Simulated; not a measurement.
# Angle-resolved view of monolayer T-MgBr2, part 3 of 3

How far below the vacuum do the levels of monolayer T-MgBr2 lie, and where along the normal do they sit?

DFT, PBEsol, plane-wave PAW, default files, scalar-relativistic (the session's first sound run).

So far, ionisation potential, upper face (eV): step 2 (relaxation) 7.34.

## (3) Layer-resolved bands, DOS and potential (continued)

Regions along c: top from 10.2 to 14.6 Å, middle from 8.5 to 9.7 Å.

States with weight above 0.08 nearest the zero at K of the zone, within the window kept, -3.4 to 7.4 eV (levels that the program groups as degenerate share a row):

| E (eV) | weight, total | weight, top | weight, middle |
| --- | --- | --- | --- |
| -2.97 | 1.00 | 0.29 | 0.15 |
| -2.44 | 2.00 | 0.60 | 0.35 |
| -1.80 | 1.00 | 0.38 | 0.04 |
| -0.67 | 2.00 | 0.64 | 0.26 |
| 6.44 | 1.00 | 0.23 | 0.39 |

States with weight above 0.08 nearest the zero at Γ of the zone, within the window kept, -3.4 to 7.4 eV (levels that the program groups as degenerate share a row):

| E (eV) | weight, total | weight, top | weight, middle |
| --- | --- | --- | --- |
| -2.94 | 1.00 | 0.25 | 0.32 |
| -0.53 | 1.00 | 0.30 | 0.13 |
| -0.34 | 2.00 | 0.70 | 0.16 |
| 0.00 | 2.00 | 0.74 | 0.10 |
| 4.85 | 1.00 | 0.29 | 0.17 |
| 5.96 | 1.00 | 0.31 | 0.12 |
| 7.15 | 1.00 | 0.21 | 0.02 |
| 7.17 | 1.00 | 0.34 | 0.04 |

States with weight above 0.08 nearest the zero at M of the zone, within the window kept, -3.4 to 7.4 eV (levels that the program groups as degenerate share a row):

| E (eV) | weight, total | weight, top | weight, middle |
| --- | --- | --- | --- |
| -3.44 | 1.00 | 0.29 | 0.17 |
| -2.87 | 1.00 | 0.32 | 0.14 |
| -1.24 | 1.00 | 0.31 | 0.17 |
| -1.13 | 1.00 | 0.33 | 0.11 |
| -0.62 | 1.00 | 0.30 | 0.16 |
| -0.44 | 1.00 | 0.38 | 0.04 |
| 5.44 | 1.00 | 0.23 | 0.29 |
| 6.73 | 1.00 | 0.28 | 0.19 |
| 7.24 | 1.00 | 0.28 | 0.27 |

The largest force component on a free atom is 0.042 eV/Å, a little over the usual target of 0.03 eV/Å.

## (4) With spin–orbit coupling

This step: DFT, PBEsol, plane-wave PAW, default files, with spin-orbit coupling.

Spin–orbit coupling splits and shifts levels of heavy atoms, so the bands are solved again with spinors.

The input, input.yaml:

```yaml
crystal:
  lattice:
    - [3.8099999998, 0.0, 0.0]
    - [-1.9049999999, 3.2995567882, 0.0]
    - [0.0, 0.0, 18.13]
  atoms:
    - { symbol: Br, position: [0.3333333333, 0.6666666667, 0.5826953812] }
    - { symbol: Mg, position: [0.0, 0.0, 0.5] }
    - { symbol: Br, position: [0.6666666667, 0.3333333333, 0.4173046188] }
kpoints:
  mp_grid: { grid: [12, 12, 1] }
  band_path:
    path:
      - [0.3333333333333, 0.3333333333333, 0.0]
      - [0.0, 0.0, 0.0]
      - [0.5, 0.0, 0.0]
      - [0.3333333333333, 0.3333333333333, 0.0]
    npoints: 20
scf:
  occupations: { method: fermi_dirac, width: 0.02 }
  n_extra_bands: 16
hamiltonian:
  xc: pbesol
  pseudopotentials: { kind: paw_fr }
output:
  forces: true
  write_potential: true
  volumetric_format: []
  fatbands: true
magnetization:
  noncollinear: true
  spin_orbit: true
```

The run is started by

```console
$ dft run input.yaml --threads 4 --pin off --max-ram 10240MiB --backend cpu --events-out ev --progress --plain --runs-dir out
```

Numbers of over 12 decimals in the logs are rounded to 6 here.

What it wrote:

```text
[...]
non-collinear run that drives no moment, with spin-orbit: no starting moment large enough to seed its density (crystal.atoms[].spin), no starting occupations that ask for one, no magnetisation constraint and no magnetic field, so the semilocal B_xc is pinned to zero
Crystal: 3 atoms, lattice volume = 227.918 Å³
Basis set: ecut = 420 eV, 4429 PW (Γ), exchange–correlation on 54×54×250 points (8 copies of the dense FFT grid, shifted against one another)
Bands: 40, of which v1, the nominal top of the filled ones, is band 24 counted from 1 (23 counted from 0)
Symmetry: 12 space group operations + 12 with time reversal
[...]
k-points: 19 of 144
Projection manifold: j_resolved (fully-relativistic pseudo-atomic orbitals)
[...]
SCF iter   7: F=-7390.248145 eV  HF=-7390.248145 eV  |F-HF|=7.87e-9  |Δ(HF+E_count)|=   6.61e-7  Δρ=4.15e-6  dr2=2.64e-8  dr2_m=0.00e0 (ungated)  ethr=4.17e-10  |M|=0.00e0 ∫|m|=0.00e0 μB  |m|>n=0.0e0 m-floor=0.0e0 τ_xc=0.0e0  ⟨swp⟩=13.4  Hψ=3135  notcnv=0
SCF 1 converged in 7 iterations: F = -7390.248145 eV  dr2 = 2.64e-8
[...]
SCF converged after 7 iterations
Magnetization: |M| = 0.0000 μB,  M = (+0.0000, +0.0000, +0.0000) μB
Absolute magnetization: 0.0000 μB (∫|m|)
  site 0: m = (+0.0000, +0.0000, +0.0000) μB, |m| = 0.0000 μB  (R = 1.10 Å)
  site 1: m = (+0.0000, +0.0000, +0.0000) μB, |m| = 0.0000 μB  (R = 1.10 Å)
  site 2: m = (+0.0000, +0.0000, +0.0000) μB, |m| = 0.0000 μB  (R = 1.10 Å)
Free energy (F): -7390.248145 eV
[...]
Internal energy: -7390.248145 eV  (E = F + TS)
E sigma→0 (E₀):  -7390.248145 eV
Fermi energy:    -1.392793 eV
[...]
--- Forces (eV/Å), atoms counted from 1 ---
  atom   1  Br     0.00000000     0.00000000     0.04499752
  atom   2  Mg     0.00000000     0.00000000     0.00000000
  atom   3  Br     0.00000000    -0.00000000    -0.04499752
  max |Σ_I F_I| component: 2.10e-30 eV/Å
--- Band table (eV; the first three rows and the last of 19) ---
  k-point 0: bands = [... 20 lower, -3.9703, -3.9703, -3.7270, -3.7270, 0.9407, 0.9407, 2.0478, 2.0478, ... 12 higher]
  k-point 1: bands = [... 20 lower, -4.0488, -4.0488, -3.8299, -3.8299, 1.2267, 1.2267, 2.3437, 2.3437, ... 12 higher]
  k-point 2: bands = [... 20 lower, -4.2562, -4.2562, -3.9273, -3.9273, 1.8357, 1.8357, 2.8691, 2.8691, ... 12 higher]
  k-point 18: bands = [... 20 lower, -4.6051, -4.6051, -4.5215, -4.5215, 2.5296, 2.5296, 4.1851, 4.1851, ... 12 higher]
```

It took 46 s on 4 threads of Arm Neoverse V1, shared host; peak memory 1 GiB.

This step gave:

```yaml
free_energy: -7390.2481 eV
fermi_energy: -1.393 eV
gap_on_the_k_mesh: 4.668 eV
gap_on_the_path: 4.668 eV
least_direct_gap_on_the_path: 4.668 eV
valence_top_on_path: 0 eV
ionisation_potential_upper_face: 7.162 eV
upper_vacuum_level_less_the_lowest_empty_level_kohn_sham_affinity: 2.494 eV
ionisation_potential_lower_face: 7.162 eV
```

Electronic bands along the path, in eV, zero at the valence-band maximum; v1 is the highest filled band, c1 the lowest empty one:

| point | v4 | v3 | v2 | v1 |
| --- | --- | --- | --- | --- |
| K | -0.88 | -0.88 | -0.79 | -0.79 |
| Γ | -0.24 | -0.24 | 0.00 | 0.00 |
| M | -0.90 | -0.90 | -0.52 | -0.52 |
| K | -0.88 | -0.88 | -0.79 | -0.79 |

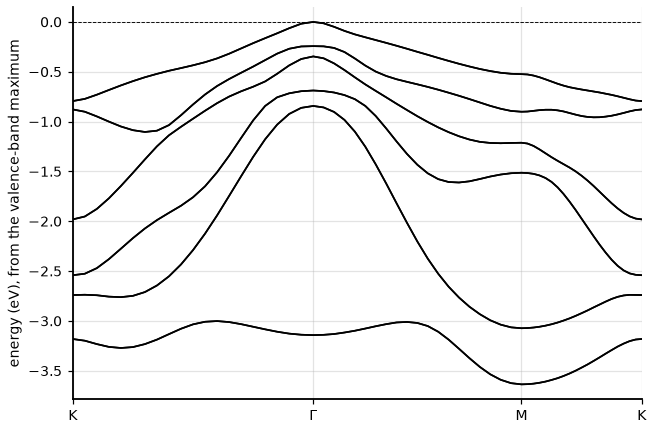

Electronic bands along the path.

The two runs compared:

| quantity | this run | base run | difference |
| --- | --- | --- | --- |
| ionisation potential, upper face (eV) | 7.1623 | 7.3445 | -0.182 |
| upper vacuum level less the lowest empty level (Kohn–Sham affinity) (eV) | 2.4945 | 2.4968 | -0.00230 |
| gap on the k-mesh (eV) | 4.6678 | 4.8477 | -0.180 |

One result that differs is the gap on the k-mesh, 4.67 eV against 4.85 eV.

## (5) Results

```yaml
ionisation_potential: 7.34 eV
electron_affinity_kohn_sham: 2.50 eV
```

What this shows: The valence top of monolayer T-MgBr2 lies 7.34 eV below the vacuum and the lowest empty level 2.50 eV without spin–orbit coupling (7.16 and 2.49 eV with it). The gap on the path is direct at Γ. At 21.2 eV the valence spectrum has its highest listed peaks within 10.8 eV at 0.5 eV (Br 4p) and 2.8 eV (Br 4p). At 1486.7 eV the valence spectrum has its highest listed peaks within 13 eV at 0.5 eV (Br 4p) and 2.8 eV (Br 4p). The shell named is the one with most of the intensity, cross sections included, not always the one with most states there. In the main run, from 1486.7 eV towards hard X-rays the Br 4s share grows by 27 points, as its cross section falls more slowly with photon energy than those of the shells it gains on. With spin-orbit coupling on, the ionisation potential moves from 7.34 to 7.16 eV. The in-plane lattice is the parent's, not this functional's own, and band edges are sensitive to such strain. The affinity uses the Kohn–Sham gap, which is too small, so the true affinity is lower and the true ionisation potential usually higher.

[Logs are printed without paths, hosts, clocks, repeated set-up lines and the standing remarks that a program may print on its own settings, such as how far it seeks lower states.]

[Hosts, paths, dates, database ids (printed as entryN), source tags and the programs' standing remarks are cut or masked in the printed files.]

[Maps of the electrostatic potential energy from the program leave out the sawtooth potential of an applied field or a dipole correction, so their vacuum need not be flat; work functions include it.]
